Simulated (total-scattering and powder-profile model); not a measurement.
# Peak widths in the powder pattern of NiMoP₂: size and strain

NiMoP₂ in the hexagonal space group P6₃/mmc, a = 3.331 Å and c = 11.125 Å (computed by DFT). The lines were simulated for Mo Kα₁ and Kα₂ radiation with everything equal but the crystallites: large ones, ones of 30 nm and 5 nm, and ones with a microstrain of 0.1 %. The left panel shows the shape that the simulation gives one line, without its neighbours; the right one shows the widths of all lines. All widths are those of the Kα₁ line alone; the Kα₂ line beside it widens the peak that is measured.

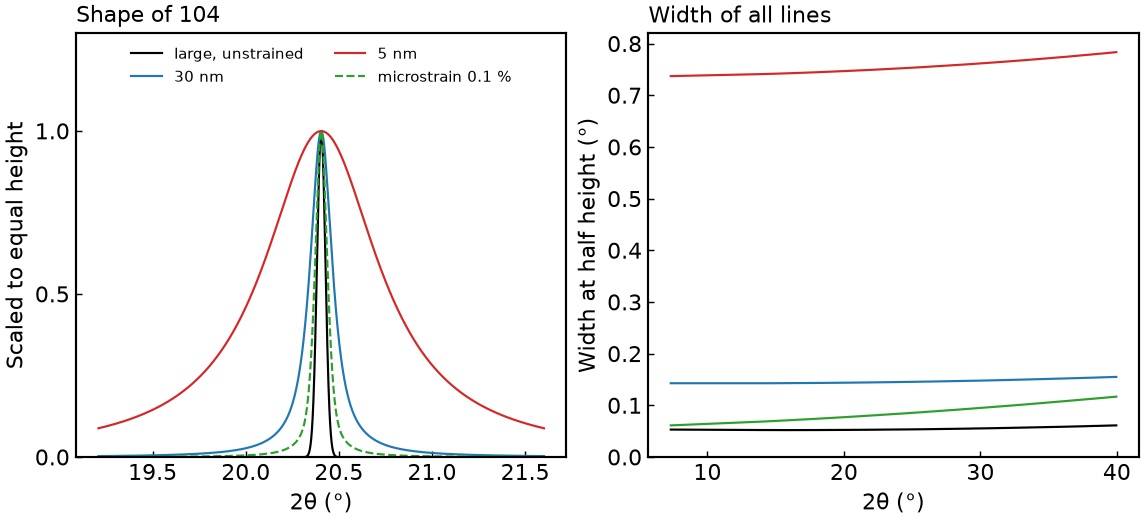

(104) at 20.4° is 0.053° wide for large, unstrained crystallites, which is the instrument's share, and 0.748° for crystallites of 5 nm. Scherrer's formula D = 0.9λ/(β cos θ), with the difference of 0.695° as β, gives 5.3 nm, close to the 5 nm put in. Microstrain, a spread of the lattice constants, broadens lines by 4ε tan θ and so acts most at high angles (0.061° to 0.117° wide over this range at 0.1 %), while the size broadens them by 1/cos θ, nearly evenly at low angles. That difference tells the two apart. Whether NiMoP₂ takes this structure at room conditions isn't tested here.
